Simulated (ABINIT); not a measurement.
# A GW run on BiTeI (P3m1) in ABINIT, with inputs changed

Aim: change inputs of a GW run on BiTeI (P3m1) and see what moves.

Main program and level: ABINIT 10.8.3; LDA and many-body steps on it, plane waves.

### Step 1. The structure

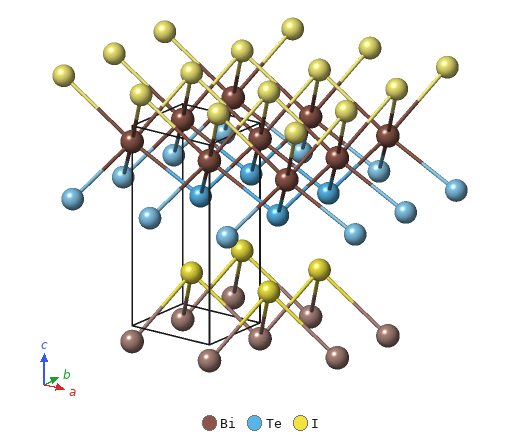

The cell as given, slightly off an axis (bismuth brown, tellurium blue, iodine yellow). 2×2×1 cells are drawn. Some periodic images of atoms are drawn too.

As a file:

```cif
data_structure
_symmetry_space_group_name_H-M 'P 1'
_symmetry_Int_Tables_number 1
_cell_length_a 4.3390
_cell_length_b 4.3390
_cell_length_c 6.8540
_cell_angle_alpha 90.000
_cell_angle_beta 90.000
_cell_angle_gamma 120.000
_cell_volume 111.75
loop_
_atom_site_label
_atom_site_type_symbol
_atom_site_fract_x
_atom_site_fract_y
_atom_site_fract_z
_atom_site_occupancy
Bi1 Bi 0.00000 0.00000 0.92105 1
Te2 Te 0.66667 0.33333 0.67495 1
I3 I 0.33333 0.66667 0.22330 1
```

 The runs that relaxed it are not among those shown. Spin-orbit coupling is left out unless a step names it.

### Step 2. Screening, 3×3×2 mesh, 167 bands, screening to 136.1 eV

This step: ABINIT 10.8.3; RPA screening on LDA, plane waves, norm-conserving pseudopotentials.

The RPA dielectric matrix is built and inverted for each q.

The input, run.abi:

```
acell 3*1.0 Angstrom
rprim 
  4.339000001720 -0.000000000399 0.000000000000
  -2.169500000514 3.757684228710 0.000000000000
  0.000000000000 0.000000000000 6.854000000000
ntypat 3
znucl 83 52 53
natom 3
typat 1 2 3
xred 
  -0.000000000000 -0.000000000000 0.921045105949
  0.666666666667 0.333333333333 0.674954292903
  0.333333333333 0.666666666667 0.223300591148
pp_dirpath "pseudos"
pseudos "Bi.upf, Te.upf, I.upf"
ecut 34
ngkpt 3 3 2
nshiftk 1
shiftk 0 0 0
kptopt 1
chksymbreak 0
istwfk *1
occopt 1
irdwfk 1
optdriver 3
nband 167
ecuteps 5
inclvkb 2
awtr 1
symchi 1
indata_prefix "in"
outdata_prefix "out"
tmpdata_prefix "tmp"
```

Run with:

```
> OMP_NUM_THREADS=1 mpirun -n 8 abinit run.abi > log
```

The log of the run:

```text
.Version 10.8.3 of ABINIT. v10.8.2 released Aug 2026.

 Symmetries : space group P3 m 1 (#156); Bravais hP (primitive hexag.)
[... echo of the input left out ...]
== DATASET  1 ==================================================================
-   mpi_nproc: 8, omp_nthreads: 1 (-1 if OMP is not activated)

--- !DatasetInfo
iteration_state: {dtset: 1, }
dimensions: {natom: 3, nkpt: 6, mband: 167, nsppol: 1, nspinor: 1, nspden: 1, mpw: 7173, }
cutoff_energies: {ecut:  34.0, pawecutdg:  -1.0, }
electrons: {nelect:   3.80000000E+01, charge:   0.00000000E+00, occopt:   1.00000000E+00, tsmear:   1.00000000E-02, }

 SCREENING: Calculation of the susceptibility and dielectric matrices

 Based on a program developped by R.W. Godby, V. Olevano, G. Onida, and L. Reining.
 Incorporated in ABINIT by V. Olevano, G.-M. Rignanese, and M. Torrent.
.Using double precision arithmetic ; gwpc =  8

[... cell and pseudopotentials left out ...]
--------------------------------------------------------------------------------

 ==== K-mesh for the wavefunctions ====
 Number of points in the irreducible wedge :     6
[... list of points left out ...]
 Together with  6 symmetry operations and time-reversal symmetry
 yields    18 points in the full Brillouin Zone.

 ==== Q-mesh for the screening function ====
 Number of points in the irreducible wedge :     6
[... list of points left out ...]
 Together with  6 symmetry operations and time-reversal symmetry
 yields    18 points in the full Brillouin Zone.

 setmesh: FFT mesh size selected  =    25x   25x   48
          total number of points  =        30000

 vcoul_init : cutoff-mode = AUXILIARY_FUNCTION
 q-points for optical limit:   1
     1)      0.000010    0.000020    0.000030

- screening: taking advantage of time-reversal symmetry
- Maximum band index for partially occupied states nbvw = 19
- Remaining bands to be divided among processors   nbcw = 148
- Number of bands treated by each node ~18

 Number of electrons calculated from density =   38.0000; Expected =   38.0000
 average of density, n =  0.050389
 r_s =    1.6795
 omega_plasma =   21.6532 [eV]

 calculating chi0 at frequencies [eV] :
  1    0.000000E+00    0.000000E+00
  2    0.000000E+00    2.165320E+01

--------------------------------------------------------------------------------
  q-point number  1        q = ( 0.000000, 0.000000, 0.000000) [r.l.u.]
--------------------------------------------------------------------------------
[... chi0 elements left out ...]
 For q-point:  0.000010 0.000020 0.000030
  dielectric constant =  15.6170
  dielectric constant without local fields =  18.9498

  Average fulfillment of the sum rule on Im[epsilon] for q-point    1 :     89.69  [%]
[... wings left out ...]
  q-point number  2        q = ( 0.333333, 0.000000, 0.000000) [r.l.u.]
--------------------------------------------------------------------------------
[... chi0 elements left out ...]
  Average fulfillment of the sum rule on Im[epsilon] for q-point    2 :     98.06  [%]

 [... 4 further q-points ...]
```

It took 25 s on 8 MPI ranks of Arm Neoverse V2, shared host; peak memory 1.8 GiB; 3.4 min of CPU time.

Numbers from this step:

* ε∞ with local fields, on this mesh, along the program's q direction: 15.62
* the same without local fields: 18.95
* plasma frequency: 21.65 eV
* plane waves in the screening matrix: 391

Local fields lower ε∞ by 18 %. On a Γ-centred mesh this coarse the value itself is usually too large, while a short band sum pulls it down.

### Step 3. Base

The self-energy is evaluated for the states that the input lists, and the levels follow from it, in one-shot runs by the linearised quasiparticle equation.

This step: G0W0 on LDA, plane waves, norm-conserving pseudopotentials.

Changes to run.abi since step 2:

```diff
@@ -24,8 +24,17 @@
 irdwfk 1
-optdriver 3
+optdriver 4
 nband 167
+gwcalctyp 0
+ecutsigx 34
+symsigma 1
+nkptgw 2
+kptgw 
+  0.0000000000 0.0000000000 0.5000000000
+  0.0000000000 0.0000000000 0.0000000000
+bdgw 
+  17 22
+  17 22
 ecuteps 5
-inclvkb 2
-awtr 1
-symchi 1
+irdscr 1
+ppmodel 1
 indata_prefix "in"
```

The log of the run:

```text
.Version 10.8.3 of ABINIT. v10.8.2 released Aug 2026.

 Symmetries : space group P3 m 1 (#156); Bravais hP (primitive hexag.)
[... echo of the input left out ...]
== DATASET  1 ==================================================================
-   mpi_nproc: 8, omp_nthreads: 1 (-1 if OMP is not activated)

--- !DatasetInfo
iteration_state: {dtset: 1, }
dimensions: {natom: 3, nkpt: 6, mband: 167, nsppol: 1, nspinor: 1, nspden: 1, mpw: 7173, }
cutoff_energies: {ecut:  34.0, pawecutdg:  -1.0, }
electrons: {nelect:   3.80000000E+01, charge:   0.00000000E+00, occopt:   1.00000000E+00, tsmear:   1.00000000E-02, }

 SIGMA: Calculation of the GW corrections

 Based on a program developped by R.W. Godby, V. Olevano, G. Onida, and L. Reining.
 Incorporated in ABINIT by V. Olevano, G.-M. Rignanese, and M. Torrent.
.Using double precision arithmetic ; gwpc =  8

[... cell and pseudopotentials left out ...]
--------------------------------------------------------------------------------

 ==== K-mesh for the wavefunctions ====
 Number of points in the irreducible wedge :     6
[... list of points left out ...]
 Together with  6 symmetry operations and time-reversal symmetry
 yields    18 points in the full Brillouin Zone.

 ==== Q-mesh for screening function ====
 Number of points in the irreducible wedge :     6
[... list of points left out ...]
 Together with  6 symmetry operations and time-reversal symmetry
 yields    18 points in the full Brillouin Zone.

 vcoul_init : cutoff-mode = AUXILIARY_FUNCTION
 q-points for optical limit:   1
     1)      0.000010    0.000020    0.000030
 setmesh: FFT mesh size selected  =    40x   40x   72
          total number of points  =       115200

 Number of electrons calculated from density =   38.0000; Expected =   38.0000
 average of density, n =  0.050389
 r_s =    1.6795
 omega_plasma =   21.6532 [eV]

 === KS Band Gaps ===
  >>>> For spin  1
   Minimum direct gap =   1.1181 [eV], located at k-point      :   0.0000  0.0000  0.5000
   Fundamental gap    =   1.1181 [eV], Top of valence bands at :   0.0000  0.0000  0.5000
                                       Bottom of conduction at :   0.0000  0.0000  0.5000
 SIGMA fundamental parameters:
 PLASMON POLE MODEL  1
 number of plane-waves for SigmaX                 7173
 number of plane-waves for SigmaC and W            391
 number of plane-waves for wavefunctions          7173
 number of bands                                   167
 number of independent spin polarizations            1
 number of spinorial components                      1
 number of k-points in IBZ                           6
 number of q-points in IBZ                           6
 number of symmetry operations                       6
 number of k-points in BZ                           18
 number of q-points in BZ                           18
 number of frequencies for dSigma/dE                 9
 frequency step for dSigma/dE [eV]                0.25
 number of omega for Sigma on real axis              0
 max omega for Sigma on real axis  [eV]           0.00
 zcut for avoiding poles [eV]                     0.10

 EPSILON^-1 parameters (SCR file):
 dimension of the eps^-1 matrix on file            391
 dimension of the eps^-1 matrix used               391
 number of plane-waves for wavefunctions          7173
 number of bands                                   167
 number of q-points in IBZ                           6
 number of frequencies                               2
 number of real frequencies                          1
 number of imag frequencies                          1

 matrix elements of self-energy operator (all in [eV])

 Perturbative Calculation

--- !SelfEnergy_ee
iteration_state: {dtset: 1, }
kpoint     : [   0.000,    0.000,    0.500, ]
spin       : 1
KS_gap     :    1.118
QP_gap     :    1.576
Delta_QP_KS:    0.457
data: !SigmaeeData |
     Band     E0 <VxcDFT>   SigX SigC(E0)      Z dSigC/dE  Sig(E)    E-E0       E
       17   2.320 -11.982 -14.297   1.681   0.779  -0.284 -12.476  -0.494   1.826
       18   2.320 -11.982 -14.297   1.681   0.779  -0.284 -12.476  -0.494   1.826
       19   2.933 -12.013 -13.441   0.970   0.784  -0.276 -12.372  -0.360   2.573
       20   4.051 -10.935  -7.905  -2.907   0.795  -0.259 -10.837   0.098   4.149
       21   4.757 -11.357  -8.547  -2.769   0.790  -0.266 -11.325   0.032   4.789
       22   4.757 -11.357  -8.547  -2.769   0.790  -0.266 -11.325   0.032   4.789

--- !SelfEnergy_ee
iteration_state: {dtset: 1, }
kpoint     : [   0.000,    0.000,    0.000, ]
spin       : 1
KS_gap     :    2.321
QP_gap     :    2.953
Delta_QP_KS:    0.632
data: !SigmaeeData |
     Band     E0 <VxcDFT>   SigX SigC(E0)      Z dSigC/dE  Sig(E)    E-E0       E
[...]
20   4.503 -10.960  -7.843  -2.950   0.789  -0.267 -10.828   0.132   4.635
       21   5.048 -11.603  -8.733  -2.829   0.787  -0.270 -11.571   0.033   5.080
       22   5.048 -11.603  -8.733  -2.829   0.787  -0.270 -11.571   0.033   5.080

== END DATASET(S) ==============================================================
================================================================================

 -outvars: echo values of variables after computation  --------
           etotal      0.0000000000E+00
            nband         167
             nkpt           6
          spgroup         156
 [... the other variables as echoed above ...]

 Calculation completed.
```

Run time: 13 s. Hardware: 8 MPI ranks; peak memory 1.7 GiB.

This step gave:

| Quantity | Value |
| --- | --- |
| G0W0 gap on the points computed | 1.576 eV |
| starting gap on the mesh | 1.118 eV |
| k of the valence top | 0, 0, 0.5 |
| k of the conduction bottom | 0, 0, 0.5 |
| Z at the valence top | 0.784 |
| Z at the conduction bottom | 0.795 |
| least direct G0W0 gap on the computed points | 1.576 eV |

The gap on the mesh goes from 1.12 eV to 1.58 eV, a correction of +0.46 eV.

### Step 4. Smaller part of the screening matrix

Changes to run.abi since step 3:

```diff
@@ -36,3 +36,3 @@
   17 22
-ecuteps 5
+ecuteps 1.2
 irdscr 1
```

The log of the run:

```text
.Version 10.8.3 of ABINIT. v10.8.2 released Aug 2026.

 Symmetries : space group P3 m 1 (#156); Bravais hP (primitive hexag.)
[... echo of the input left out ...]
== DATASET  1 ==================================================================
-   mpi_nproc: 8, omp_nthreads: 1 (-1 if OMP is not activated)

--- !DatasetInfo
iteration_state: {dtset: 1, }
dimensions: {natom: 3, nkpt: 6, mband: 167, nsppol: 1, nspinor: 1, nspden: 1, mpw: 7173, }
cutoff_energies: {ecut:  34.0, pawecutdg:  -1.0, }
electrons: {nelect:   3.80000000E+01, charge:   0.00000000E+00, occopt:   1.00000000E+00, tsmear:   1.00000000E-02, }

 SIGMA: Calculation of the GW corrections

 Based on a program developped by R.W. Godby, V. Olevano, G. Onida, and L. Reining.
 Incorporated in ABINIT by V. Olevano, G.-M. Rignanese, and M. Torrent.
.Using double precision arithmetic ; gwpc =  8

[... cell and pseudopotentials left out ...]
--------------------------------------------------------------------------------

 ==== K-mesh for the wavefunctions ====
 Number of points in the irreducible wedge :     6
[... list of points left out ...]
 Together with  6 symmetry operations and time-reversal symmetry
 yields    18 points in the full Brillouin Zone.

 ==== Q-mesh for screening function ====
 Number of points in the irreducible wedge :     6
[... list of points left out ...]
 Together with  6 symmetry operations and time-reversal symmetry
 yields    18 points in the full Brillouin Zone.

 vcoul_init : cutoff-mode = AUXILIARY_FUNCTION
 q-points for optical limit:   1
     1)      0.000010    0.000020    0.000030
 setmesh: FFT mesh size selected  =    40x   40x   72
          total number of points  =       115200

 Number of electrons calculated from density =   38.0000; Expected =   38.0000
[...]
number of omega for Sigma on real axis              0
 max omega for Sigma on real axis  [eV]           0.00
 zcut for avoiding poles [eV]                     0.10

 EPSILON^-1 parameters (SCR file):
 dimension of the eps^-1 matrix on file            391
 dimension of the eps^-1 matrix used                43
 number of plane-waves for wavefunctions          7173
 number of bands                                   167
 number of q-points in IBZ                           6
 number of frequencies                               2
 number of real frequencies                          1
 number of imag frequencies                          1

 matrix elements of self-energy operator (all in [eV])

 Perturbative Calculation

--- !SelfEnergy_ee
iteration_state: {dtset: 1, }
kpoint     : [   0.000,    0.000,    0.500, ]
spin       : 1
KS_gap     :    1.118
QP_gap     :    1.453
Delta_QP_KS:    0.335
data: !SigmaeeData |
     Band     E0 <VxcDFT>   SigX SigC(E0)      Z dSigC/dE  Sig(E)    E-E0       E
       17   2.320 -11.982 -14.297   2.029   0.793  -0.261 -12.209  -0.227   2.093
       18   2.320 -11.982 -14.297   2.029   0.793  -0.261 -12.209  -0.227   2.093
       19   2.933 -12.013 -13.441   1.271   0.798  -0.253 -12.138  -0.126   2.807
[...]
--- !SelfEnergy_ee
iteration_state: {dtset: 1, }
kpoint     : [   0.000,    0.000,    0.000, ]
spin       : 1
KS_gap     :    2.321
QP_gap     :    2.842
Delta_QP_KS:    0.521
data: !SigmaeeData |
     Band     E0 <VxcDFT>   SigX SigC(E0)      Z dSigC/dE  Sig(E)    E-E0       E
[...]
21   5.048 -11.603  -8.733  -2.635   0.799  -0.251 -11.415   0.188   5.236
       22   5.048 -11.603  -8.733  -2.635   0.799  -0.251 -11.415   0.188   5.236

== END DATASET(S) ==============================================================
================================================================================

 -outvars: echo values of variables after computation  --------
           etotal      0.0000000000E+00
            nband         167
             nkpt           6
          spgroup         156
 [... the other variables as echoed above ...]

 Calculation completed.
```

Wall time 4 s (8 MPI ranks); peak memory 1 GiB.

This step gave:

* G0W0 gap on the points computed: 1.453 eV
* starting gap on the mesh: 1.118 eV
* k of the valence top: 0, 0, 0.5
* k of the conduction bottom: 0, 0, 0.5
* Z at the valence top: 0.798
* Z at the conduction bottom: 0.804
* least direct G0W0 gap on the computed points: 1.453 eV

### Step 5. Broadening of the poles

Changes to run.abi since step 4:

```diff
@@ -36,5 +36,6 @@
   17 22
-ecuteps 1.2
+ecuteps 5
 irdscr 1
 ppmodel 1
+zcut 0.01 eV
 indata_prefix "in"
```

The log of the run:

```text
.Version 10.8.3 of ABINIT. v10.8.2 released Aug 2026.

 Symmetries : space group P3 m 1 (#156); Bravais hP (primitive hexag.)
[... echo of the input left out ...]
== DATASET  1 ==================================================================
-   mpi_nproc: 8, omp_nthreads: 1 (-1 if OMP is not activated)

--- !DatasetInfo
iteration_state: {dtset: 1, }
dimensions: {natom: 3, nkpt: 6, mband: 167, nsppol: 1, nspinor: 1, nspden: 1, mpw: 7173, }
cutoff_energies: {ecut:  34.0, pawecutdg:  -1.0, }
[...]
Band     E0 <VxcDFT>   SigX SigC(E0)      Z dSigC/dE  Sig(E)    E-E0       E
[...]
21   5.048 -11.603  -8.733  -2.829   0.787  -0.270 -11.571   0.033   5.080
       22   5.048 -11.603  -8.733  -2.829   0.787  -0.270 -11.571   0.033   5.080

== END DATASET(S) ==============================================================
================================================================================

 -outvars: echo values of variables after computation  --------
           etotal      0.0000000000E+00
            nband         167
             nkpt           6
          spgroup         156
 [... the other variables as echoed above ...]

 Calculation completed.
```

Wall time 12 s (8 MPI ranks); peak memory 1.7 GiB.

Numbers from this step:

```yaml
g0w0_gap_on_the_points_computed: 1.576 eV
starting_gap_on_the_mesh: 1.118 eV
k_of_the_valence_top: 0, 0, 0.5
k_of_the_conduction_bottom: 0, 0, 0.5
least_direct_g0w0_gap_on_the_computed_points: 1.576 eV
```

Against G0W0 in ABINIT (3×3×2 mesh, 167 bands, screening to 136.1 eV, Godby-Needs plasmon pole), the gap moves by +0.000 eV.

### Step 6. No symmetry in the self-energy

Changes to run.abi since step 5:

```diff
@@ -28,3 +28,3 @@
 ecutsigx 34
-symsigma 1
+symsigma 0
 nkptgw 2
@@ -39,3 +39,2 @@
 ppmodel 1
-zcut 0.01 eV
 indata_prefix "in"
```

The log of the run:

```text
.Version 10.8.3 of ABINIT. v10.8.2 released Aug 2026.

 Symmetries : space group P3 m 1 (#156); Bravais hP (primitive hexag.)
[... echo of the input left out ...]
== DATASET  1 ==================================================================
-   mpi_nproc: 8, omp_nthreads: 1 (-1 if OMP is not activated)

--- !DatasetInfo
iteration_state: {dtset: 1, }
dimensions: {natom: 3, nkpt: 6, mband: 167, nsppol: 1, nspinor: 1, nspden: 1, mpw: 7173, }
cutoff_energies: {ecut:  34.0, pawecutdg:  -1.0, }
[...]
Band     E0 <VxcDFT>   SigX SigC(E0)      Z dSigC/dE  Sig(E)    E-E0       E
[...]
21   5.048 -11.603  -8.733  -2.829   0.787  -0.270 -11.571   0.033   5.080
       22   5.048 -11.603  -8.733  -2.829   0.787  -0.270 -11.571   0.033   5.080

== END DATASET(S) ==============================================================
================================================================================

 -outvars: echo values of variables after computation  --------
           etotal      0.0000000000E+00
            nband         167
             nkpt           6
          spgroup         156
 [... the other variables as echoed above ...]

 Calculation completed.
```

Elapsed: 31 s, on 8 MPI ranks; peak memory 1.7 GiB.

Numbers from this step:

| Property | Result |
| --- | --- |
| G0W0 gap on the points computed | 1.576 eV |
| starting gap on the mesh | 1.118 eV |
| k of the valence top | 0, 0, 0.5 |
| k of the conduction bottom | 0, 0, 0.5 |
| least direct G0W0 gap on the computed points | 1.576 eV |

Against G0W0 in ABINIT (3×3×2 mesh, 167 bands, screening to 136.1 eV, Godby-Needs plasmon pole), the gap moves by +0.000 eV.

[end of part 1 of 2]

[Paths, hosts, dates, memory and timing lines, banners, echoed tables and standing remarks are left out of the program output.]

[Logs are printed without paths, hosts, clocks, repeated set-up lines and the standing remarks that a program may print on its own settings, such as how far it seeks lower states.]

[Runs of the session that timed out or met a known fault of the program may be left out.]

[Hosts, paths, dates, database ids (printed as entryN), source tags and the programs' standing remarks are cut or masked in the printed files.]

[G0W0 gaps are taken among the corrected bands and points alone; a level outside them can change the order at an edge.]

[Where the unnamed code stands beside ABINIT at settings called matched, ABINIT's density can come from a denser mesh and the files from another edition; pairs whose starting gaps differed by over 0.03 eV were left out, so agreement reads better than it is.]
